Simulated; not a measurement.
# Bands by layer and vacuum level of monolayer T-CdCl2, strain -1 %

How far below the vacuum do the levels of monolayer T-CdCl2, strain -1 % lie, and where along the normal do they sit? Spin–orbit coupling is left out of the bands unless a step names it.

Calculated with an electronic-structure code; DFT, PBEsol, plane-wave PAW, scalar-relativistic; PAW set soft_1.

### 1. Starting point

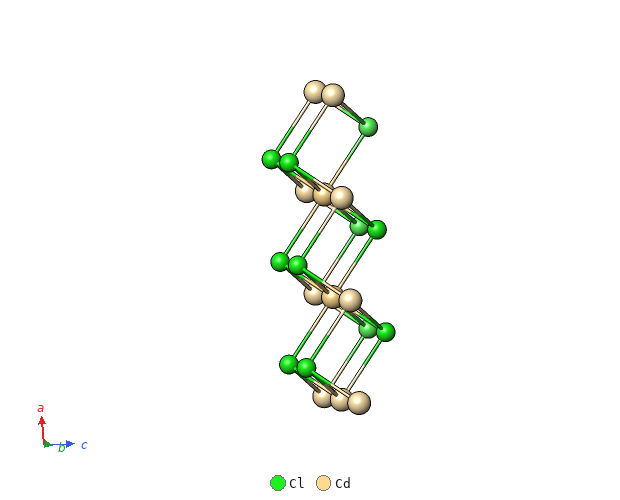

Start, viewed from the side, with the c axis across the page; chlorine green, cadmium orange. 2×1×1 cells are drawn. Some periodic images of atoms are drawn too.

The cell holds 3 atoms: 2 Cl and 1 Cd. Cell: a = 3.812 Å, b = 3.812 Å, c = 17.910 Å, α = 90.0°, β = 90.0°, γ = 120.0°. It derives from CdCl2. How the cell was made: sheets cut from a layered crystal; 1 sheet; biaxial strain (%): -1. Regions: L1, 1 atom (1 Cl); L2, 1 atom (1 Cd); L3, 1 atom (1 Cl). Vacuum lies along c.

### 2. Relaxation

Levels and vacuum steps follow bond lengths, so the atoms are relaxed first. A dispersion term is on.

The input, input.yaml:

```yaml
crystal:
  lattice:
    - [3.8115, 0.0, 0.0]
    - [-1.90575, 3.300855827, 0.0]
    - [0.0, 0.0, 17.91]
  atoms:
    - { symbol: Cl, position: [0.333333333, 0.666666667, 0.581239531] }
    - { symbol: Cd, position: [0.666666667, 0.333333333, 0.5] }
    - { symbol: Cl, position: [0.0, 0.0, 0.418760469] }
kpoints:
  mp_grid: { grid: [6, 6, 1] }
scf:
  occupations: { method: fermi_dirac, width: 0.02 }
  n_extra_bands: 8
hamiltonian:
  xc: pbesol
  pseudopotentials: { kind: paw, paw: { folder: soft_1 }, xc_functional: pbe }
  dispersion: d3bj
output:
  forces: true
  write_potential: true
  volumetric_format: []
relax:
  f_tol: 0.03
  max_steps: 45
```

Command:

```console
$ dft run input.yaml --threads 4 --pin off --max-ram 11264MiB --backend cpu --events-out ev --progress --plain --runs-dir out
```

Numbers of over 12 decimals in the logs are rounded to 6 here.

The log of the run:

```text
scf.n_extra_bands = 8 over 17 filled bands (N_el = 34.0): the run solves 25 bands
Engine: dft, aarch64-unknown-linux-gnu
Pseudopotentials: kind: paw
Pseudopotential: Cl, paw, valence charge 7, recommended cutoff 420 eV (normal), soft_1/Cl.paw
Pseudopotential: Cd, paw, valence charge 20, recommended cutoff 420 eV (normal), soft_1/Cd.paw
Functional definition: PBEsol
  exchange = pbesol_x
  correlation = pbesol_c
Crystal: 3 atoms, lattice volume = 225.330 Å³
Basis set: ecut = 420 eV, 4415 PW (Γ), exchange–correlation on 54×54×240 points (8 copies of the dense FFT grid, shifted against one another)
Bands: 25, of which v1, the nominal top of the filled ones, is band 17 counted from 1 (16 counted from 0)
Symmetry: 12 space group operations
Space group: P-3m1 (ITA 164), of the structure as read, at distance tolerance 6.1e-5 Å
k-points: 7 of 36
Non-local potential: Cl, projectors of the file, l = 0: 2, l = 1: 2, l = 2: 1
Non-local potential: Cd, projectors of the file, l = 0: 3, l = 1: 2, l = 2: 2, l = 3: 1
PAW form: soft (Blöchl's): semilocal exchange-correlation on the pseudo side does not see the compensation charge
PAW frozen core: Cl, regenerated for the run's functional, and the local potential with it (the file was generated under x = pbe(κ = 0.804, μ = 0.219515), c = pbe(β = 0.066725))
PAW frozen core: Cd, regenerated for the run's functional, and the local potential with it (the file was generated under x = pbe(κ = 0.804, μ = 0.219515), c = pbe(β = 0.066725))
PAW one-centre angular grid: Cl, 110 points (default); XC on 64 Gauss nodes
PAW one-centre angular grid: Cd, 590 points (default); XC on 64 Gauss nodes
Initial density: superposition of atomic densities (neutral atoms: chi_scale 0, normalization atom)
Initial wavefunctions: pseudopotential atomic-orbital guess
Functional: x = pbesol(κ = 0.804, μ = 0.123457), c = pbesol(β = 0.046)
SCF iter   1: F=—  HF=-10309.957381 eV  |F-HF|=—  |Δ(HF+E_count)|=         —  Δρ=1.84e-2  dr2=1.76e0  ethr=3.10e-3  ⟨swp⟩=9.0  Hψ=1042  notcnv=0
preconditioner: auto → Resta (q_TF=auto, 1.991 Å⁻¹)  ε∞=1.9  [insulator: Δε(μ)=4.325 eV  Ē_g=13.320 eV  σ=0.020 eV  W_gap=1.00  n_scr=28 (ndim 8)  ℏωp=12.6 eV  f_vac=0.665  D(μ)=0.00/eV (n_scr^D=0)  ε∞_Penn≈1.9  vacuum switching on, ρ_ref=1.3e-2 e/Å³]
SCF iter   2: F=—  HF=-10309.419440 eV  |F-HF|=—  |Δ(HF+E_count)|=   5.38e-1  Δρ=8.70e-3  dr2=1.10e-1  ethr=3.10e-3  ⟨swp⟩=3.6  Hψ=378  notcnv=0  defer=19
SCF iter   3: F=—  HF=-10309.392669 eV  |F-HF|=—  |Δ(HF+E_count)|=   2.68e-2  Δρ=3.64e-3  dr2=2.28e-2  ethr=3.24e-4  ⟨swp⟩=3.0  Hψ=377  notcnv=0  defer=21
SCF iter   4: F=—  HF=-10309.389289 eV  |F-HF|=—  |Δ(HF+E_count)|=   3.38e-3  Δρ=8.49e-4  dr2=8.98e-4  ethr=6.72e-5  ⟨swp⟩=3.3  Hψ=281  notcnv=0  defer=21
SCF iter   5: F=—  HF=-10309.389338 eV  |F-HF|=—  |Δ(HF+E_count)|=   4.90e-5  Δρ=1.37e-4  dr2=2.20e-5  ethr=6.62e-8  ⟨swp⟩=11.0  Hψ=1455  notcnv=0
SCF iter   6: F=-10309.389353 eV  HF=-10309.389352 eV  |F-HF|=1.21e-6  |Δ(HF+E_count)|=   1.42e-5  Δρ=3.79e-5  dr2=2.09e-6  ethr=6.48e-8  ⟨swp⟩=11.7  Hψ=1427  notcnv=0
SCF 1 converged in 6 iterations: F = -10309.389353 eV  dr2 = 2.09e-6
  greatest PAW one-centre occupation: 1.000 electrons in one spin orbital (limit 2), on the Cd atom at site 1 (counted from 0), in its partial waves of l = 0
relax step   1: F+E_penalty+E_count = -10309.38935310 eV  Δ(F+E_penalty+E_count) = +0.000e0 eV  max|allowed force component| = 1.628e-1 eV/Å  Δτ_max = 0.0000 Å  (6 SCF iters, dr2 threshold 2.25e-5 eV, accepted)
Initial density: handed on by an earlier stage of this run
Initial wavefunctions: those handed on with the density
iter 1 solved again at ethr=1.07e-5 eV; its pass at ethr=3.10e-3 eV (dr2=3.62e-3 eV) is discarded
SCF iter   1: F=—  HF=-10309.392362 eV  |F-HF|=—  |Δ(HF+E_count)|=         —  Δρ=8.96e-4  dr2=3.39e-3  ethr=1.07e-5  ⟨swp⟩=2.1  Hψ=736  notcnv=0  defer=21
preconditioner: auto → Resta (q_TF=auto, 1.991 Å⁻¹)  ε∞=1.8  [insulator: Δε(μ)=4.043 eV  Ē_g=13.788 eV  σ=0.020 eV  W_gap=1.00  n_scr=28 (ndim 8)  ℏωp=12.6 eV  f_vac=0.674  D(μ)=0.00/eV (n_scr^D=0)  ε∞_Penn≈1.8  vacuum switching on, ρ_ref=1.4e-2 e/Å³]
SCF iter   2: F=—  HF=-10309.391399 eV  |F-HF|=—  |Δ(HF+E_count)|=   9.63e-4  Δρ=4.21e-4  dr2=2.94e-4  ethr=9.98e-6  ⟨swp⟩=2.6  Hψ=230  notcnv=0  defer=21
SCF iter   3: F=—  HF=-10309.391364 eV  |F-HF|=—  |Δ(HF+E_count)|=   3.50e-5  Δρ=1.46e-4  dr2=4.86e-5  ethr=8.66e-7  ⟨swp⟩=2.0  Hψ=241  notcnv=0  defer=21
SCF iter   4: F=—  HF=-10309.391358 eV  |F-HF|=—  |Δ(HF+E_count)|=   6.40e-6  Δρ=3.62e-5  dr2=2.36e-6  ethr=1.43e-7  ⟨swp⟩=2.6  Hψ=242  notcnv=0  defer=21
SCF iter   5: F=-10309.391358 eV  HF=-10309.391358 eV  |F-HF|=1.33e-7  |Δ(HF+E_count)|=   4.44e-7  Δρ=1.28e-5  dr2=2.46e-7  ethr=4.87e-9  ⟨swp⟩=11.6  Hψ=1205  notcnv=0
SCF 2 converged in 5 iterations: F = -10309.391358 eV  dr2 = 2.46e-7
relax step   2: F+E_penalty+E_count = -10309.39135838 eV  Δ(F+E_penalty+E_count) = -2.005e-3 eV  max|allowed force component| = 1.235e-1 eV/Å  Δτ_max = 0.0469 Å  (5 SCF iters, dr2 threshold 1.66e-6 eV, accepted)
SCF iter   1: F=—  HF=-10309.393944 eV  |F-HF|=—  |Δ(HF+E_count)|=         —  Δρ=3.69e-4  dr2=5.88e-4  ethr=1.71e-5  ⟨swp⟩=4.1  Hψ=487  notcnv=0  defer=21
preconditioner: auto → Resta (q_TF=auto, 1.991 Å⁻¹)  ε∞=1.8  [insulator: Δε(μ)=4.015 eV  Ē_g=13.724 eV  σ=0.020 eV  W_gap=1.00  n_scr=28 (ndim 8)  ℏωp=12.6 eV  f_vac=0.673  D(μ)=0.00/eV (n_scr^D=0)  ε∞_Penn≈1.8  vacuum switching on, ρ_ref=1.4e-2 e/Å³]
SCF iter   2: F=—  HF=-10309.393805 eV  |F-HF|=—  |Δ(HF+E_count)|=   1.39e-4  Δρ=1.78e-4  dr2=5.05e-5  ethr=1.73e-6  ⟨swp⟩=2.0  Hψ=269  notcnv=0  defer=21
SCF iter   3: F=—  HF=-10309.393791 eV  |F-HF|=—  |Δ(HF+E_count)|=   1.40e-5  Δρ=6.03e-5  dr2=7.41e-6  ethr=1.49e-7  ⟨swp⟩=2.0  Hψ=245  notcnv=0  defer=21
SCF iter   4: F=-10309.393790 eV  HF=-10309.393790 eV  |F-HF|=5.54e-8  |Δ(HF+E_count)|=   1.20e-6  Δρ=1.48e-5  dr2=3.65e-7  ethr=2.81e-9  ⟨swp⟩=9.7  Hψ=1229  notcnv=0
SCF 3 converged in 4 iterations: F = -10309.393790 eV  dr2 = 3.65e-7
relax step   3: F+E_penalty+E_count = -10309.39379011 eV  Δ(F+E_penalty+E_count) = -2.432e-3 eV  max|allowed force component| = 2.626e-3 eV/Å  Δτ_max = 0.0194 Å  (4 SCF iters, dr2 threshold 9.54e-7 eV, accepted)
iter 1 solved again at ethr=1.08e-9 eV; its pass at ethr=3.10e-3 eV (dr2=3.67e-7 eV) is discarded
SCF iter   1: F=—  HF=-10309.393793 eV  |F-HF|=—  |Δ(HF+E_count)|=         —  Δρ=1.48e-5  dr2=3.67e-7  ethr=1.08e-9  ⟨swp⟩=1.0  Hψ=518  notcnv=0  defer=21
preconditioner: auto → Resta (q_TF=auto, 1.991 Å⁻¹)  ε∞=1.8  [insulator: Δε(μ)=4.009 eV  Ē_g=13.735 eV  σ=0.020 eV  W_gap=1.00  n_scr=28 (ndim 8)  ℏωp=12.6 eV  f_vac=0.673  D(μ)=0.00/eV (n_scr^D=0)  ε∞_Penn≈1.8  vacuum switching on, ρ_ref=1.4e-2 e/Å³]
SCF iter   2: F=-10309.393790 eV  HF=-10309.393790 eV  |F-HF|=3.25e-8  |Δ(HF+E_count)|=   2.45e-6  Δρ=6.63e-6  dr2=7.16e-8  ethr=2.94e-10  ⟨swp⟩=7.9  Hψ=1162  notcnv=0
SCF 4 converged in 2 iterations: F = -10309.393790 eV  dr2 = 7.16e-8
relax step   4: F+E_penalty+E_count = -10309.39379021 eV  Δ(F+E_penalty+E_count) = -9.362e-8 eV  max|allowed force component| = 2.638e-3 eV/Å  Δτ_max = 0.0000 Å  (2 SCF iters, accepted)
NSCF: frozen V_eff on 7 k-points
the band table was solved once a step of the walk had ended and its energy, with any forces and stress, was formed, with the checks that follow a solve (1345 applications of the Hamiltonian). They found nothing against the state; the energy, forces and stress were not computed again (output.eigenvalues in the input reference)
WARN: The input density's exchange-correlation potential varies sharply where the density is thin. Do not read a vacuum level from v_tot or v_xc, or from such a field of the output density. On a cell that repeats whose density bears no net charge and no dipole along the vacuum's axis use v_es (v_loc + v_h of the components); under efield.dipole_correction with no amplitude use v_es + v_field, which holds any external [...]
SCF converged after 2 iterations
Free energy (F): -10309.393790 eV
Harris-Foulkes:  -10309.393790 eV  (|F-HF|=3.25e-8)
Internal energy: -10309.393790 eV  (E = F + TS)
E sigma→0 (E₀):  -10309.393790 eV
Fermi energy:    -2.039837 eV
--- Per-component energies (eV) ---
  E_band       = -834.261571
  E_kinetic    = 744.765007
  E_local      = -19878.253024  (includes V_loc(G=0)·N_el)
  E_nonlocal   = 188.617360
  E_hartree    = 9551.127150
  E_xc         = -367.112444
  E_vxc        = -426.190620  (∫ρ·V_xc dr)
  E_paw        = -5314.527053  (= ΣΔE_a)
  E_vpaw       = -565.455810  (= ΣTr[D̂ρ^β])
  E_aug_tail   = 0.000521  (compensation charges beyond the density's cutoff)
  E_ewald      = 4765.883637
  E_disp       = -0.393769  (pairwise vdW)
  E_core_change = 0.498825  (= ΣΔE_core)
  E_smearing   = -0.000000  (= −TS)
  E_closure    = -0.000000  (closes the sum)
  Σ components = -10309.393790   (vs F -10309.393790, Δ=0.00e0)
--- Forces (eV/Å), atoms counted from 1 ---
  atom   1  Cl     0.00000000    -0.00000000     0.00263810
  atom   2  Cd     0.00000000    -0.00000000     0.00000000
  atom   3  Cl     0.00000000     0.00000000    -0.00263810
  max |Σ_I F_I| component: 1.85e-17 eV/Å
--- Band table (eV; the first three rows and the last of 7) ---
  k-point 0: bands = [... 13 lower, -4.6771, -4.6771, -4.0568, -4.0568, -0.0475, 2.0502, 3.6302, 3.7011, ... 4 higher]
  k-point 1: bands = [... 13 lower, -4.8900, -4.7021, -4.5570, -4.0912, 0.6015, 2.8507, 3.7545, 4.0255, ... 4 higher]
  k-point 2: bands = [... 13 lower, -5.3375, -5.2685, -4.3668, -4.1201, 0.9906, 2.9620, 4.8023, 4.8444, ... 4 higher]
  k-point 6: bands = [... 13 lower, -6.1955, -5.8864, -4.3718, -4.3718, 1.3931, 4.4632, 4.4632, 5.6694, ... 4 higher]
--- Relaxed structure (4 steps of the walk, 4 accepted, 0 SCFs on fresh bases) ---
  F+E_penalty+E_count = -10309.39379021 eV   max|allowed force component| = 2.638e-3 eV/Å
  atoms:
    - { symbol: Cl, position: [0.333333, 0.666667, 0.579705] }
    - { symbol: Cd, position: [0.666667, 0.333333, 0.5] }
    - { symbol: Cl, position: [9.246551574740596e-19, 0, 0.420295] }
```

Elapsed: 2.3 s, on 4 threads of Arm Neoverse V1, shared host; peak memory 0.46 GiB.

Step by step:

```csv
step,energy less that of the first step (eV),largest force component (eV/Å)
1,0.0000,0.1628
2,-0.0020,0.1235
3,-0.0044,0.0026
4,-0.0044,0.0026
```

The run keeps the 12 symmetry operations that it works with, so distortions that break them were not tested.

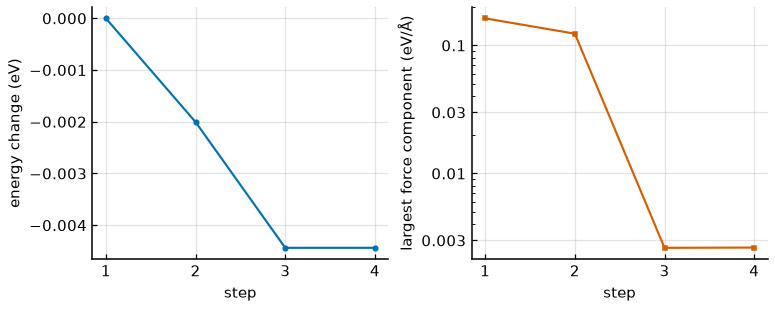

Energy and largest force along the relaxation.

The atoms that moved most (Å):

| atom | dx | dy | dz | length |
| --- | --- | --- | --- | --- |
| Cl3 | 0.000 | 0.000 | 0.027 | 0.027 |
| Cl1 | 0.000 | 0.000 | -0.027 | 0.027 |

Final coordinates:

```cif
data_structure
_symmetry_space_group_name_H-M 'P 1'
_symmetry_Int_Tables_number 1
_cell_length_a 3.8115
_cell_length_b 3.8115
_cell_length_c 17.9100
_cell_angle_alpha 90.000
_cell_angle_beta 90.000
_cell_angle_gamma 120.000
_cell_volume 225.33
loop_
_atom_site_label
_atom_site_type_symbol
_atom_site_fract_x
_atom_site_fract_y
_atom_site_fract_z
_atom_site_occupancy
Cl1 Cl 0.33333 0.66667 0.57970 1
Cd2 Cd 0.66667 0.33333 0.50000 1
Cl3 Cl 0.00000 0.00000 0.42030 1
```

This step gave:

| Quantity | Value |
| --- | --- |
| free energy | -10309.3938 eV |
| Fermi energy | -2.040 eV |
| symmetry operations | 12 |
| gap on the k-mesh | 4.009 eV |
| ionisation potential, upper face | 7.915 eV |
| upper vacuum level less the lowest empty level (Kohn–Sham affinity) | 3.906 eV |
| ionisation potential, lower face | 7.915 eV |

The relaxation ends 1.5 meV an atom lower, with a largest force component of 0.0026 eV/Å.

### 3. Layer-resolved bands, DOS and potential

The main run: bands along the zone's path, the projected DOS and the planar potential.

The input, input.yaml:

```yaml
crystal:
  lattice:
    - [3.8115000003, 0.0, 0.0]
    - [-1.9057500001, 3.3008558268, 0.0]
    - [0.0, 0.0, 17.91]
  atoms:
    - { symbol: Cl, position: [0.3333333333, 0.6666666667, 0.5797045587] }
    - { symbol: Cd, position: [0.6666666667, 0.3333333333, 0.5] }
    - { symbol: Cl, position: [0.0, 0.0, 0.4202954413] }
kpoints:
  mp_grid: { grid: [12, 12, 1] }
scf:
  occupations: { method: fermi_dirac, width: 0.02 }
  n_extra_bands: 8
hamiltonian:
  xc: pbesol
  pseudopotentials: { kind: paw, paw: { folder: soft_1 }, xc_functional: pbe }
output:
  forces: true
  write_potential: true
  volumetric_format: []
  dos:
    projected: true
    de: 0.05
    e_range: [-30, 12]
    method: { smearing: { sigma: 0.12, scheme: gaussian } }
  eigenstates:
    kpoints:
      - [0.33333333, 0.33333333, 0.0]
      - [0.31666667, 0.31666667, 0.0]
      - [0.3, 0.3, 0.0]
      - [0.28333333, 0.28333333, 0.0]
      - [0.26666667, 0.26666667, 0.0]
      - [0.25, 0.25, 0.0]
      # [... 40 more points ...]
      - [0.36666667, 0.26666667, 0.0]
      - [0.35, 0.3, 0.0]
    e_range: [-8.0, 6.0]
    unfold:
      supercell_matrix: [[1, 0, 0], [0, 1, 0], [0, 0, 1]]
      layers:
        axis: 3
        edges: [0.196957, 0.440221, 0.466499, 0.533501, 0.559779, 0.803043]
```

The log of the run:

```text
[...]
Crystal: 3 atoms, lattice volume = 225.330 Å³
Basis set: ecut = 420 eV, 4415 PW (Γ), exchange–correlation on 54×54×240 points (8 copies of the dense FFT grid, shifted against one another)
Bands: 25, of which v1, the nominal top of the filled ones, is band 17 counted from 1 (16 counted from 0)
Symmetry: 12 space group operations
[...]
k-points: 19 of 144
[...]
SCF iter   1: F=—  HF=-10309.555309 eV  |F-HF|=—  |Δ(HF+E_count)|=         —  Δρ=1.84e-2  dr2=1.72e0  ethr=3.10e-3  ⟨swp⟩=8.7  Hψ=2903  notcnv=0
[...]
SCF iter   7: F=-10309.000171 eV  HF=-10309.000171 eV  |F-HF|=4.31e-8  |Δ(HF+E_count)|=   1.40e-6  Δρ=5.60e-6  dr2=4.25e-8  ethr=2.94e-10  ⟨swp⟩=17.8  Hψ=4235  notcnv=0
SCF 1 converged in 7 iterations: F = -10309.000171 eV  dr2 = 4.25e-8
[...]
NSCF: frozen V_eff on 48 k-points
[...]
SCF converged after 7 iterations
Free energy (F): -10309.000171 eV
[...]
Internal energy: -10309.000171 eV  (E = F + TS)
E sigma→0 (E₀):  -10309.000171 eV
Fermi energy:    -2.032007 eV
[...]
--- Forces (eV/Å), atoms counted from 1 ---
  atom   1  Cl     0.00000000     0.00000000     0.02752477
  atom   2  Cd    -0.00000000    -0.00000000     0.00000000
  atom   3  Cl     0.00000000    -0.00000000    -0.02752477
  max |Σ_I F_I| component: 9.25e-18 eV/Å
--- Band table (eV; the first three rows and the last of 19) ---
  k-point 0: bands = [... 13 lower, -4.6772, -4.6772, -4.0568, -4.0568, -0.0476, 2.0500, 3.6300, 3.7010, ... 4 higher]
  k-point 1: bands = [... 13 lower, -4.7409, -4.7326, -4.2212, -4.0685, 0.1534, 2.3021, 3.6809, 3.7828, ... 4 higher]
  k-point 2: bands = [... 13 lower, -4.8900, -4.7021, -4.5571, -4.0912, 0.6015, 2.8505, 3.7544, 4.0254, ... 4 higher]
  k-point 18: bands = [... 13 lower, -6.1956, -5.8865, -4.3718, -4.3718, 1.3932, 4.4631, 4.4631, 5.6692, ... 4 higher]
```

It took 4.4 s on 4 threads; peak memory 0.54 GiB.

Numbers from this step:

| Property | Result |
| --- | --- |
| free energy | -10309.0002 eV |
| Fermi energy | -2.032 eV |
| zero of energy | valence-band maximum |
| share of occupied states in no projected shell | 0.0073 of the occupied states in the window |

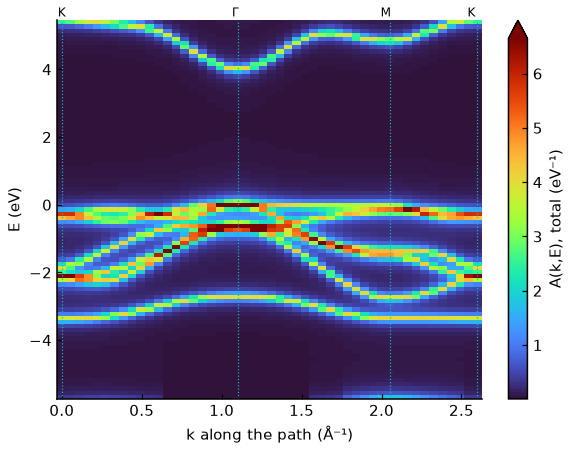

A(k,E), total over k along the path and E. Zero: valence-band maximum.

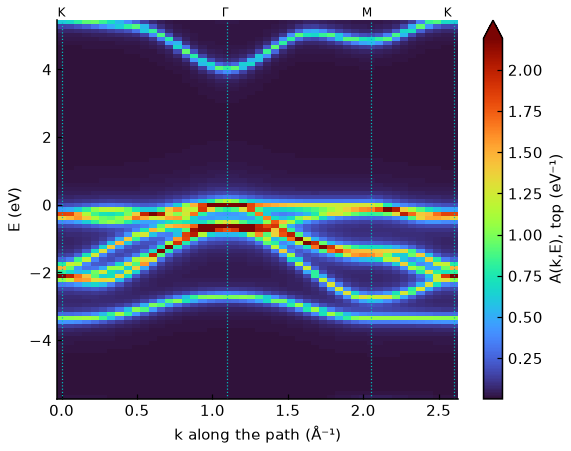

A(k,E), top over k along the path and E. Zero: valence-band maximum.

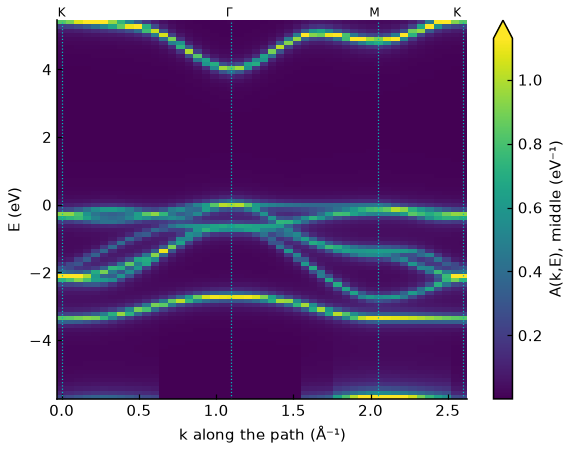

A(k,E), middle over k along the path and E. Zero: valence-band maximum.

(Part 1 of 2 ends here.)

[Logs are printed without paths, hosts, clocks, repeated set-up lines and the standing remarks that a program may print on its own settings, such as how far it seeks lower states.]

[Hosts, paths, dates, database ids (printed as entryN), source tags and the programs' standing remarks are cut or masked in the printed files.]

[Maps of the electrostatic potential energy from the program leave out the sawtooth potential of an applied field or a dipole correction, so their vacuum need not be flat; work functions include it.]
